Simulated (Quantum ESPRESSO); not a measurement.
# Structure of RhSi

RhSi (space group P2₁3, No. 198), with a = 4.673 Å. Cell and atoms were relaxed with PBEsol in Quantum ESPRESSO.

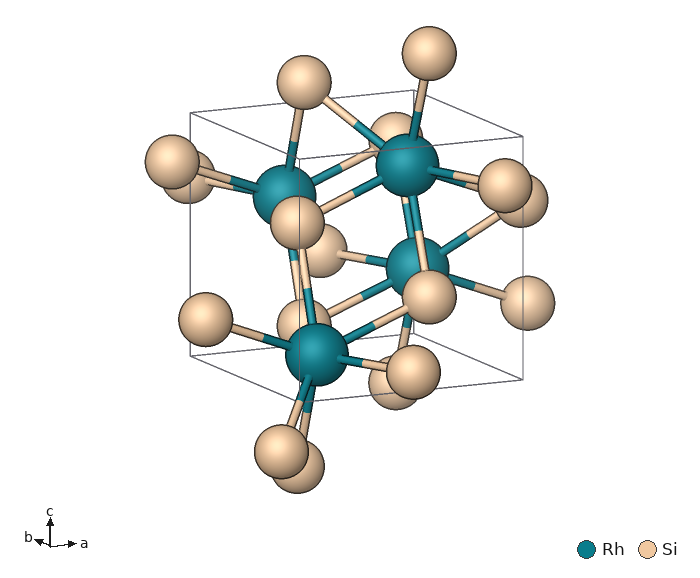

The frame is the conventional cell. Atoms beyond the cell are drawn where they complete the neighbours of those inside.

Each Rh has seven Si neighbours, 2.48–2.52 Å away. Each Si is bound to seven Rh. Taken together, the bonds run through the whole crystal in three dimensions.

With 4 formula units in a cell of 102.1 Å³ the density is 8.52 g/cm³.

The run (Quantum ESPRESSO's pw.x, cell relaxation, PBEsol, SiRh, 8 atoms, k-mesh 6×6×6, cutoff 1197.3 eV) took 3.6 min on 8 MPI ranks of Arm Neoverse V1, shared host.

[This study's Quantum ESPRESSO runs used version 7.5.]
